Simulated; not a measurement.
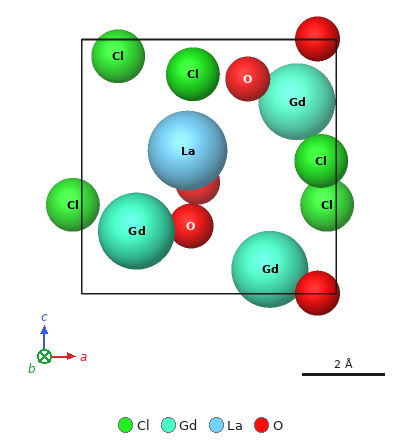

Figure 1. The structure as given in the input (spheres-only view of the cell of the calculation, along the b axis). An atom can appear more than once, as a periodic image.

## LaGd$_{3}$Cl$_{4}$O$_{4}$: geometry relaxation (part 1 of 3)

System: LaGd$_{3}$Cl$_{4}$O$_{4}$ (disordered cell, 12 atoms in the cell).
Method: DFT PBE, scalar-relativistic, plane waves, PAW, spin-polarised.

The structure derives from a Materials Project entry. It belongs to a series of runs on one base structure; here: the quenched cell relaxed, volume free. Figures and captions count atoms from 1; the log counts them from 0 in places.

Log:
```
Gd: projections on atomic orbitals take those of the free atom [Kr 4d10] 4f7 5s2 5p6 5d1 6s2, of charge +0.00 (hamiltonian.pseudopotentials.projection_atoms); the dataset's partial waves leave at most 2.5e-4 of an orbital's norm unspanned inside its sphere
La: projections on atomic orbitals take those of the free atom [Kr 4d10] 4f0 5s2 5p6 5d1 6s2, of charge +0.00 (hamiltonian.pseudopotentials.projection_atoms); the dataset's partial waves leave at most 1.9e-5 of an orbital's norm unspanned inside its sphere
Engine: dft, x86_64-unknown-linux-gnu
Pseudopotentials: kind: paw
Pseudopotential: Cl, paw, valence charge 7, recommended cutoff 420 eV (normal), Cl.paw
Pseudopotential: Gd, paw, valence charge 18, recommended cutoff 420 eV (normal), Gd.paw
Pseudopotential: La, paw, valence charge 11, recommended cutoff 420 eV (normal), La.paw
Pseudopotential: O, paw, valence charge 6, recommended cutoff 420 eV (normal), O.paw
Functional definition: PBE
  parameter kappa = 0.804
  parameter beta = 0.06672455060314922
  exchange = pbe_x(kappa = kappa, mu = beta*pi^2/3)
  correlation = pbe_c(beta = beta)
Crystal: 12 atoms, lattice volume = 238.432 Å³
Basis set: ecut = 420 eV, 4697 PW (Γ), exchange–correlation on 90×90×90 points (8 copies of the dense FFT grid, shifted against one another)
Bands: 84, of which v1, the nominal top of the filled ones, is band 59 counted from 1 (58 counted from 0)
Symmetry: 1 space group operations
Space group: P1 (ITA 1), of the structure as read, at distance tolerance 6.2e-5 Å
Magnetic group: BNS 1.1 (UNI 1), of the structure as read, at distance tolerance 6.2e-5 Å
k-points: 1
Non-local potential: Cl, projectors of the file, l = 0: 2, l = 1: 2, l = 2: 2
Non-local potential: Gd, projectors of the file, l = 0: 3, l = 1: 2, l = 2: 2, l = 3: 3
Non-local potential: La, projectors of the file, l = 0: 3, l = 1: 2, l = 2: 2, l = 3: 3
Non-local potential: O, projectors of the file, l = 0: 2, l = 1: 2, l = 2: 1
PAW form: soft (Blöchl's): semilocal exchange-correlation on the pseudo side does not see the compensation charge
PAW one-centre angular grid: Cl, 110 points (default); XC on 64 Gauss nodes
PAW one-centre angular grid: Gd, 590 points (default); XC on 64 Gauss nodes
PAW one-centre angular grid: La, 590 points (default); XC on 64 Gauss nodes
PAW one-centre angular grid: O, 110 points (default); XC on 64 Gauss nodes
Initial density: superposition of atomic densities (chi_scale 0.1, normalization cell, long waves kept (reshape's long-wave potential 0.02 eV rms))
Starting moments: Σ|m| = 22.401 μB on 3 of 12 sites
Initial wavefunctions: pseudopotential atomic-orbital guess
Functional: x = pbe(κ = 0.804, μ = 0.2195149727645171), c = pbe(β = 0.06672455060314922)
SCF iter   1: F=—  HF=-40877.632444 eV  |F-HF|=—  |Δ(HF+E_count)|=         —  Δρ=4.81e-1 (↑1.86e-1 ↓4.81e-1)  dr2=1.37e3  dr2_m=6.49e1  M=3.032 μB ∫|m|=3.946 μB  β_m=0.03  ethr=3.10e-3  ⟨swp⟩=6.0  Hψ=570  notcnv=0
Mixer restart at iter 1: flushing history
preconditioner: auto → Resta (q_TF=auto, 2.423 Å⁻¹)  ε∞=6.6  [insulator: Δε(μ)=0.089 eV  Ē_g=10.652 eV  σ=0.050 eV  W_gap=0.79  n_scr=56 (ndim 8)  ℏωp=25.1 eV  f_vac=0.001  D(μ)=13.14/eV (n_scr^D=122)  ε∞_Penn≈6.6]
spin=Collinear: Resta preconditioning applied to the charge; magnetization (m = ρ↑ − ρ↓) channel mixes plain (no charge-response kernel on spin).
SCF iter   2: F=—  HF=-40852.726737 eV  |F-HF|=—  |Δ(HF+E_count)|=    2.49e1  Δρ=1.54e-1 (↑1.54e-1 ↓1.16e-1)  dr2=6.39e1  dr2_m=3.36e1  M=19.000 μB ∫|m|=19.371 μB  β_m=0.13  ethr=3.10e-3  ⟨swp⟩=2.5  Hψ=340  notcnv=0  defer=21
Mixer restart at iter 2: flushing history
SCF iter   3: F=—  HF=-40852.502823 eV  |F-HF|=—  |Δ(HF+E_count)|=   2.24e-1  Δρ=1.59e-1 (↑1.28e-1 ↓1.59e-1)  dr2=1.07e1  dr2_m=4.38e1  M=21.000 μB ∫|m|=21.395 μB  β_m=0.23  ethr=3.10e-3  ⟨swp⟩=4.0  Hψ=369  notcnv=0  defer=25
Mixer restart at iter 3: flushing history
SCF iter   4: F=—  HF=-40851.646178 eV  |F-HF|=—  |Δ(HF+E_count)|=   8.57e-1  Δρ=1.26e-1 (↑1.00e-1 ↓1.26e-1)  dr2=9.02e0  dr2_m=2.69e1  M=21.000 μB ∫|m|=21.249 μB  β_m=0.39  ethr=3.10e-3  ⟨swp⟩=2.5  Hψ=256  notcnv=0  defer=18
Mixer restart at iter 4: flushing history
SCF iter   5: F=—  HF=-40849.961160 eV  |F-HF|=—  |Δ(HF+E_count)|=    1.69e0  Δρ=8.22e-2 (↑6.35e-2 ↓8.22e-2)  dr2=6.90e0  dr2_m=1.09e1  M=21.000 μB ∫|m|=21.108 μB  β_m=0.68  ethr=3.10e-3  ⟨swp⟩=2.5  Hψ=308  notcnv=0  defer=18
Mixer restart at iter 5: flushing history
SCF iter   6: F=—  HF=-40848.352717 eV  |F-HF|=—  |Δ(HF+E_count)|=    1.61e0  Δρ=3.54e-2 (↑2.53e-2 ↓3.54e-2)  dr2=4.51e0  dr2_m=1.49e0  M=21.000 μB ∫|m|=21.034 μB  β_m=1.00  ethr=3.10e-3  ⟨swp⟩=2.5  Hψ=351  notcnv=0  defer=16
SCF iter   7: F=—  HF=-40850.027448 eV  |F-HF|=—  |Δ(HF+E_count)|=    1.67e0  Δρ=9.71e-3 (↑6.47e-3 ↓9.71e-3)  dr2=6.13e-1  dr2_m=3.81e-2  M=21.000 μB ∫|m|=21.043 μB  β_m=0.30  ethr=3.10e-3  ⟨swp⟩=4.5  Hψ=494  notcnv=0  defer=21
Mixer restart at iter 7: flushing history
spin-set hold released at iteration 7 (site moments contracting): the magnetisation degrees of freedom join the quasi-Newton model from the next iteration; the mixer history was flushed
SCF iter   8: F=—  HF=-40853.270275 eV  |F-HF|=—  |Δ(HF+E_count)|=    3.24e0  Δρ=6.71e-3 (↑5.05e-3 ↓6.71e-3)  dr2=3.81e-1  dr2_m=1.58e-2  M=21.000 μB ∫|m|=21.040 μB  β_m=0.65  ethr=5.24e-4  ⟨swp⟩=3.0  Hψ=295  notcnv=0  defer=21
SCF iter   9: F=—  HF=-40856.371346 eV  |F-HF|=—  |Δ(HF+E_count)|=    3.10e0  Δρ=4.01e-3 (↑4.01e-3 ↓3.39e-3)  dr2=1.26e-1  dr2_m=2.34e-3  M=21.000 μB ∫|m|=21.052 μB  β_m=0.57  ethr=3.26e-4  ⟨swp⟩=4.5  Hψ=354  notcnv=0  defer=21
SCF iter  10: F=—  HF=-40856.337795 eV  |F-HF|=—  |Δ(HF+E_count)|=   3.36e-2  Δρ=1.52e-3 (↑1.52e-3 ↓1.26e-3)  dr2=2.36e-2  dr2_m=4.40e-4  M=21.000 μB ∫|m|=21.043 μB  β_m=0.73  ethr=1.08e-4  ⟨swp⟩=3.5  Hψ=365  notcnv=0  defer=21
SCF iter  11: F=—  HF=-40856.340895 eV  |F-HF|=—  |Δ(HF+E_count)|=   3.10e-3  Δρ=6.97e-4 (↑6.42e-4 ↓6.97e-4)  dr2=8.04e-3  dr2_m=3.12e-5  M=21.000 μB ∫|m|=21.044 μB  β_m=0.86  ethr=2.02e-5  ⟨swp⟩=4.0  Hψ=255  notcnv=0  defer=21
SCF iter  12: F=—  HF=-40856.343450 eV  |F-HF|=—  |Δ(HF+E_count)|=   2.55e-3  Δρ=6.76e-4 (↑6.76e-4 ↓6.46e-4)  dr2=3.29e-3  dr2_m=2.77e-5  M=21.000 μB ∫|m|=21.044 μB  β_m=0.73  ethr=6.87e-6  ⟨swp⟩=2.0  Hψ=276  notcnv=0  defer=21
SCF iter  13: F=—  HF=-40856.343130 eV  |F-HF|=—  |Δ(HF+E_count)|=   3.20e-4  Δρ=1.34e-4 (↑1.34e-4 ↓1.34e-4)  dr2=2.45e-4  dr2_m=1.43e-6  M=21.000 μB ∫|m|=21.044 μB  β_m=0.86  ethr=2.81e-6  ⟨swp⟩=2.0  Hψ=285  notcnv=0  defer=21
SCF iter  14: F=—  HF=-40856.343327 eV  |F-HF|=—  |Δ(HF+E_count)|=   1.97e-4  Δρ=1.07e-4 (↑1.06e-4 ↓1.07e-4)  dr2=1.07e-4  dr2_m=7.17e-7  M=21.000 μB ∫|m|=21.044 μB  β_m=0.67  ethr=2.09e-7  ⟨swp⟩=2.0  Hψ=272  notcnv=0  defer=21
SCF iter  15: F=—  HF=-40856.343290 eV  |F-HF|=—  |Δ(HF+E_count)|=   3.75e-5  Δρ=2.43e-5 (↑1.95e-5 ↓2.43e-5)  dr2=6.67e-6  dr2_m=1.31e-7  M=21.000 μB ∫|m|=21.044 μB  β_m=0.83  ethr=9.15e-8  ⟨swp⟩=2.0  Hψ=262  notcnv=0  defer=21
SCF iter  16: F=—  HF=-40856.343300 eV  |F-HF|=—  |Δ(HF+E_count)|=   9.99e-6  Δρ=1.30e-5 (↑1.30e-5 ↓1.25e-5)  dr2=2.17e-6  dr2_m=1.37e-8  M=21.000 μB ∫|m|=21.044 μB  β_m=0.90  ethr=5.70e-9  ⟨swp⟩=2.0  Hψ=285  notcnv=0  defer=21
SCF iter  17: F=—  HF=-40856.343301 eV  |F-HF|=—  |Δ(HF+E_count)|=   1.50e-6  Δρ=1.34e-5 (↑1.30e-5 ↓1.34e-5)  dr2=1.58e-6  dr2_m=5.74e-9  M=21.000 μB ∫|m|=21.045 μB  β_m=0.71  ethr=1.86e-9  ⟨swp⟩=2.0  Hψ=260  notcnv=0  defer=21
SCF iter  18: F=—  HF=-40856.343301 eV  |F-HF|=—  |Δ(HF+E_count)|=   2.82e-7  Δρ=2.65e-6 (↑2.65e-6 ↓2.38e-6)  dr2=1.01e-7  dr2_m=2.97e-9  M=21.000 μB ∫|m|=21.044 μB  β_m=0.86  ethr=1.35e-9  ⟨swp⟩=2.0  Hψ=236  notcnv=0  defer=21
SCF iter  19: F=—  HF=-40856.343301 eV  |F-HF|=—  |Δ(HF+E_count)|=   1.27e-7  Δρ=3.78e-6 (↑3.08e-6 ↓3.78e-6)  dr2=1.11e-7  dr2_m=4.94e-10  M=21.000 μB ∫|m|=21.044 μB  β_m=0.86  ethr=8.55e-11  ⟨swp⟩=17.5  Hψ=975  notcnv=0
SCF iter  20: F=-40856.343301 eV  HF=-40856.343301 eV  |F-HF|=1.73e-9  |Δ(HF+E_count)|=   3.38e-8  Δρ=4.85e-7 (↑4.85e-7 ↓4.79e-7)  dr2=3.54e-9  dr2_m=6.38e-11  M=21.000 μB ∫|m|=21.044 μB  ethr=8.55e-11  ⟨swp⟩=2.5  Hψ=513  notcnv=0
SCF 1 converged in 20 iterations: F = -40856.343301 eV  dr2 = 3.54e-9
  greatest PAW one-centre occupation: 0.999 electrons in one spin orbital (limit 2), on the Gd atom at site 6 (counted from 0), in its partial waves of l = 0
relax step   1: F+E_penalty+E_count = -40856.34330095 eV  Δ(F+E_penalty+E_count) = +0.000e0 eV  max|allowed force component| = 1.730e0 eV/Å  Δτ_max = 0.0000 Å  P = +7.321 GPa  Ω = 238.432 Å³  fix = [alpha, beta, gamma, b/a, c/a]  reactions: b/a +2.140, c/a +0.012 GPa; alpha -1.864, beta +3.040, gamma +0.033 GPa/rad  (20 SCF iters, dr2 threshold 1.00e-7 eV, accepted)
Crystal: 12 atoms, lattice volume = 260.904 Å³
Basis set: ecut = 420 eV, 5137 PW (Γ), exchange–correlation on 90×90×90 points (8 copies of the dense FFT grid, shifted against one another)
Initial density: handed on by an earlier stage of this run
Starting moments: Σ|m| = 22.401 μB on 3 of 12 sites; this step starts from the density that it was given
Initial wavefunctions: those handed on with the density
iter 1 solved again at ethr=8.94e-4 eV; its pass at ethr=3.10e-3 eV (dr2=1.05e0 eV) is discarded
SCF iter   1: F=—  HF=-40853.616813 eV  |F-HF|=—  |Δ(HF+E_count)|=         —  Δρ=6.70e-2 (↑5.97e-2 ↓6.70e-2)  dr2=1.06e0  dr2_m=9.38e0  M=21.000 μB ∫|m|=21.047 μB  β_m=0.30  ethr=8.94e-4  ⟨swp⟩=1.0  Hψ=1027  notcnv=0
preconditioner: auto → Resta (q_TF=auto, 2.387 Å⁻¹)  ε∞=5.3  [insulator: Δε(μ)=2.562 eV  Ē_g=11.605 eV  σ=0.050 eV  W_gap=1.00  n_scr=56 (ndim 8)  ℏωp=24.0 eV  f_vac=0.082  D(μ)=0.00/eV (n_scr^D=0)  ε∞_Penn≈5.3]
spin=Collinear: Resta preconditioning applied to the charge; magnetization (m = ρ↑ − ρ↓) channel mixes plain (no charge-response kernel on spin).
SCF iter   2: F=—  HF=-40855.439798 eV  |F-HF|=—  |Δ(HF+E_count)|=    1.82e0  Δρ=4.90e-2 (↑4.28e-2 ↓4.90e-2)  dr2=4.32e-1  dr2_m=4.96e0  M=21.000 μB ∫|m|=21.039 μB  β_m=0.65  ethr=8.94e-4  ⟨swp⟩=3.0  Hψ=352  notcnv=0
SCF iter   3: F=—  HF=-40857.482071 eV  |F-HF|=—  |Δ(HF+E_count)|=    2.04e0  Δρ=6.25e-3 (↑5.87e-3 ↓6.25e-3)  dr2=3.24e-1  dr2_m=7.21e-3  M=21.000 μB ∫|m|=21.037 μB  β_m=0.55  ethr=3.69e-4  ⟨swp⟩=4.5  Hψ=458  notcnv=0  defer=6
SCF iter   4: F=—  HF=-40857.420589 eV  |F-HF|=—  |Δ(HF+E_count)|=   6.15e-2  Δρ=1.10e-3 (↑9.52e-4 ↓1.10e-3)  dr2=9.68e-3  dr2_m=5.90e-4  M=21.000 μB ∫|m|=21.044 μB  β_m=0.64  ethr=2.77e-4  ⟨swp⟩=3.0  Hψ=319  notcnv=0  defer=20
SCF iter   5: F=—  HF=-40857.420004 eV  |F-HF|=—  |Δ(HF+E_count)|=   5.85e-4  Δρ=5.30e-4 (↑3.85e-4 ↓5.30e-4)  dr2=2.42e-3  dr2_m=7.79e-5  M=21.000 μB ∫|m|=21.042 μB  β_m=0.64  ethr=8.27e-6  ⟨swp⟩=2.5  Hψ=317  notcnv=0  defer=20
SCF iter   6: F=—  HF=-40857.419983 eV  |F-HF|=—  |Δ(HF+E_count)|=   2.06e-5  Δρ=2.30e-4 (↑2.18e-4 ↓2.30e-4)  dr2=7.82e-4  dr2_m=1.05e-5  M=21.000 μB ∫|m|=21.045 μB  β_m=0.64  ethr=2.07e-6  ⟨swp⟩=2.0  Hψ=284  notcnv=0  defer=20
SCF iter   7: F=—  HF=-40857.419684 eV  |F-HF|=—  |Δ(HF+E_count)|=   2.99e-4  Δρ=9.09e-5 (↑8.62e-5 ↓9.09e-5)  dr2=1.50e-4  dr2_m=2.10e-6  M=21.000 μB ∫|m|=21.045 μB  β_m=0.78  ethr=6.69e-7  ⟨swp⟩=2.0  Hψ=232  notcnv=0  defer=20
SCF iter   8: F=—  HF=-40857.419769 eV  |F-HF|=—  |Δ(HF+E_count)|=   8.51e-5  Δρ=8.43e-5 (↑8.43e-5 ↓8.00e-5)  dr2=5.96e-5  dr2_m=4.48e-7  M=21.000 μB ∫|m|=21.045 μB  β_m=0.67  ethr=1.28e-7  ⟨swp⟩=2.0  Hψ=255  notcnv=0  defer=20
SCF iter   9: F=—  HF=-40857.419768 eV  |F-HF|=—  |Δ(HF+E_count)|=   1.69e-6  Δρ=1.59e-5 (↑1.51e-5 ↓1.59e-5)  dr2=2.64e-6  dr2_m=9.87e-8  M=21.000 μB ∫|m|=21.045 μB  β_m=0.80  ethr=5.09e-8  ⟨swp⟩=2.0  Hψ=246  notcnv=0  defer=20
SCF iter  10: F=—  HF=-40857.419771 eV  |F-HF|=—  |Δ(HF+E_count)|=   2.98e-6  Δρ=1.27e-5 (↑1.16e-5 ↓1.27e-5)  dr2=1.48e-6  dr2_m=7.43e-9  M=21.000 μB ∫|m|=21.045 μB  β_m=0.71  ethr=1.03e-9  ⟨swp⟩=14.0  Hψ=1066  notcnv=0
SCF iter  11: F=-40857.419771 eV  HF=-40857.419771 eV  |F-HF|=4.09e-8  |Δ(HF+E_count)|=   1.32e-7  Δρ=4.52e-6 (↑4.52e-6 ↓4.20e-6)  dr2=2.20e-7  dr2_m=4.34e-9  M=21.000 μB ∫|m|=21.045 μB  ethr=1.03e-9  ⟨swp⟩=6.0  Hψ=730  notcnv=0
SCF 2 converged in 11 iterations: F = -40857.419771 eV  dr2 = 2.20e-7
  greatest PAW one-centre occupation: 0.999 electrons in one spin orbital (limit 2), on the Gd atom at site 5 (counted from 0), in its partial waves of l = 0
relax step   2: F+E_penalty+E_count = -40857.41977077 eV  Δ(F+E_penalty+E_count) = -1.076e0 eV  max|allowed force component| = 6.356e-1 eV/Å  Δτ_max = 0.1942 Å  P = -0.309 GPa  Ω = 260.904 Å³  energy of the carried Pulay correction = -2.502e-2 eV  fix = [alpha, beta, gamma, b/a, c/a]  reactions: b/a +0.582, c/a +0.117 GPa; alpha -1.286, beta +2.828, gamma +0.173 GPa/rad  (11 SCF iters, dr2 threshold 1.20e-6 eV, accepted)
[... from here on the SCF iterations and repeated set-up lines of each step are left out, up to the last step ...]
SCF 3 converged in 10 iterations: F = -40857.650056 eV  dr2 = 5.10e-8
relax step   3: F+E_penalty+E_count = -40857.65005572 eV  Δ(F+E_penalty+E_count) = -2.303e-1 eV  max|allowed force component| = 4.412e-1 eV/Å  Δτ_max = 0.1341 Å  P = -0.784 GPa  Ω = 262.288 Å³  energy of the carried Pulay correction = -2.649e-2 eV  fix = [alpha, beta, gamma, b/a, c/a]  reactions: b/a +0.445, c/a +0.180 GPa; alpha -0.835, beta +2.760, gamma +0.685 GPa/rad  (10 SCF iters, dr2 threshold 1.20e-6 eV, accepted)
SCF 4 converged in 9 iterations: F = -40857.881754 eV  dr2 = 7.50e-7
relax step   4: F+E_penalty+E_count = -40857.88175449 eV  Δ(F+E_penalty+E_count) = -2.317e-1 eV  max|allowed force component| = 3.674e-1 eV/Å  Δτ_max = 0.2000 Å  P = -0.406 GPa  Ω = 261.112 Å³  energy of the carried Pulay correction = -2.524e-2 eV  fix = [alpha, beta, gamma, b/a, c/a]  reactions: b/a -0.111, c/a +0.245 GPa; alpha -0.285, beta +2.580, gamma +1.319 GPa/rad  (9 SCF iters, dr2 threshold 1.20e-6 eV, accepted)
SCF 5 converged in 9 iterations: F = -40858.039673 eV  dr2 = 4.75e-7
relax step   5: F+E_penalty+E_count = -40858.03967277 eV  Δ(F+E_penalty+E_count) = -1.579e-1 eV  max|allowed force component| = 1.977e-1 eV/Å  Δτ_max = 0.1949 Å  P = +0.194 GPa  Ω = 261.472 Å³  energy of the carried Pulay correction = -2.562e-2 eV  fix = [alpha, beta, gamma, b/a, c/a]  reactions: b/a -0.605, c/a +0.326 GPa; alpha -0.156, beta +2.266, gamma +1.770 GPa/rad  (9 SCF iters, dr2 threshold 1.20e-6 eV, accepted)
SCF 6 converged in 9 iterations: F = -40858.135421 eV  dr2 = 6.18e-7
relax step   6: F+E_penalty+E_count = -40858.13542055 eV  Δ(F+E_penalty+E_count) = -9.575e-2 eV  max|allowed force component| = 2.348e-1 eV/Å  Δτ_max = 0.2000 Å  P = +0.061 GPa  Ω = 264.965 Å³  energy of the carried Pulay correction = -2.930e-2 eV  fix = [alpha, beta, gamma, b/a, c/a]  reactions: b/a -0.846, c/a +0.168 GPa; alpha -0.200, beta +1.482, gamma +1.778 GPa/rad  (9 SCF iters, dr2 threshold 1.20e-6 eV, accepted)
SCF 7 converged in 9 iterations: F = -40858.187614 eV  dr2 = 6.60e-7
relax step   7: F+E_penalty+E_count = -40858.18761411 eV  Δ(F+E_penalty+E_count) = -5.219e-2 eV  max|allowed force component| = 3.713e-1 eV/Å  Δτ_max = 0.1906 Å  P = -0.259 GPa  Ω = 269.539 Å³  energy of the carried Pulay correction = -3.405e-2 eV  fix = [alpha, beta, gamma, b/a, c/a]  reactions: b/a -1.366, c/a +0.389 GPa; alpha -0.494, beta +0.932, gamma +1.352 GPa/rad  (9 SCF iters, dr2 threshold 1.20e-6 eV, accepted)
SCF 8 converged in 9 iterations: F = -40858.279363 eV  dr2 = 5.26e-7
relax step   8: F+E_penalty+E_count = -40858.27936250 eV  Δ(F+E_penalty+E_count) = -9.175e-2 eV  max|allowed force component| = 1.757e-1 eV/Å  Δτ_max = 0.2000 Å  P = +0.044 GPa  Ω = 265.668 Å³  energy of the carried Pulay correction = -3.004e-2 eV  fix = [alpha, beta, gamma, b/a, c/a]  reactions: b/a -1.303, c/a +0.488 GPa; alpha -0.026, beta +0.473, gamma +1.401 GPa/rad  (9 SCF iters, dr2 threshold 1.20e-6 eV, accepted)
SCF 9 converged in 9 iterations: F = -40858.366192 eV  dr2 = 2.82e-7
relax step   9: F+E_penalty+E_count = -40858.36619176 eV  Δ(F+E_penalty+E_count) = -8.683e-2 eV  max|allowed force component| = 2.616e-1 eV/Å  Δτ_max = 0.1904 Å  P = -0.462 GPa  Ω = 263.547 Å³  energy of the carried Pulay correction = -2.782e-2 eV  fix = [alpha, beta, gamma, b/a, c/a]  reactions: b/a -1.328, c/a +0.453 GPa; alpha -0.319, beta -0.018, gamma +0.906 GPa/rad  (9 SCF iters, dr2 threshold 1.20e-6 eV, accepted)
SCF 10 converged in 9 iterations: F = -40858.542160 eV  dr2 = 3.50e-7
relax step  10: F+E_penalty+E_count = -40858.54215993 eV  Δ(F+E_penalty+E_count) = -1.760e-1 eV  max|allowed force component| = 3.931e-1 eV/Å  Δτ_max = 0.1939 Å  P = -0.634 GPa  Ω = 258.697 Å³  energy of the carried Pulay correction = -2.266e-2 eV  fix = [alpha, beta, gamma, b/a, c/a]  reactions: b/a -1.037, c/a +0.394 GPa; alpha -0.214, beta -0.533, gamma +0.644 GPa/rad  (9 SCF iters, dr2 threshold 1.20e-6 eV, accepted)
SCF 11 converged in 9 iterations: F = -40858.794927 eV  dr2 = 3.21e-7
relax step  11: F+E_penalty+E_count = -40858.79492680 eV  Δ(F+E_penalty+E_count) = -2.528e-1 eV  max|allowed force component| = 5.362e-1 eV/Å  Δτ_max = 0.1952 Å  P = -1.020 GPa  Ω = 254.878 Å³  energy of the carried Pulay correction = -1.853e-2 eV  fix = [alpha, beta, gamma, b/a, c/a]  reactions: b/a -0.653, c/a +0.165 GPa; alpha -0.164, beta -0.957, gamma +0.338 GPa/rad  (9 SCF iters, dr2 threshold 1.20e-6 eV, accepted)
SCF 12 converged in 9 iterations: F = -40859.069477 eV  dr2 = 4.09e-7
relax step  12: F+E_penalty+E_count = -40859.06947706 eV  Δ(F+E_penalty+E_count) = -2.746e-1 eV  max|allowed force component| = 6.407e-1 eV/Å  Δτ_max = 0.1958 Å  P = -0.972 GPa  Ω = 250.464 Å³  energy of the carried Pulay correction = -1.368e-2 eV  fix = [alpha, beta, gamma, b/a, c/a]  reactions: b/a -0.160, c/a -0.209 GPa; alpha -0.029, beta -0.932, gamma +0.239 GPa/rad  (9 SCF iters, dr2 threshold 1.20e-6 eV, accepted)
SCF 13 converged in 9 iterations: F = -40859.196725 eV  dr2 = 3.73e-7
```

Run time: the PBE cell relaxation behind this (12 atoms in its input) took 30 s (wall time) on 8 threads of AMD EPYC 7R43 (Zen 3), with a peak memory of 0.6 GiB. The command was `dft run input.yaml --threads 8 --pin off --max-ram 14336MiB --backend cpu --events-out ev --progress --plain --runs-dir out`. The host was shared, and the program was a development build.
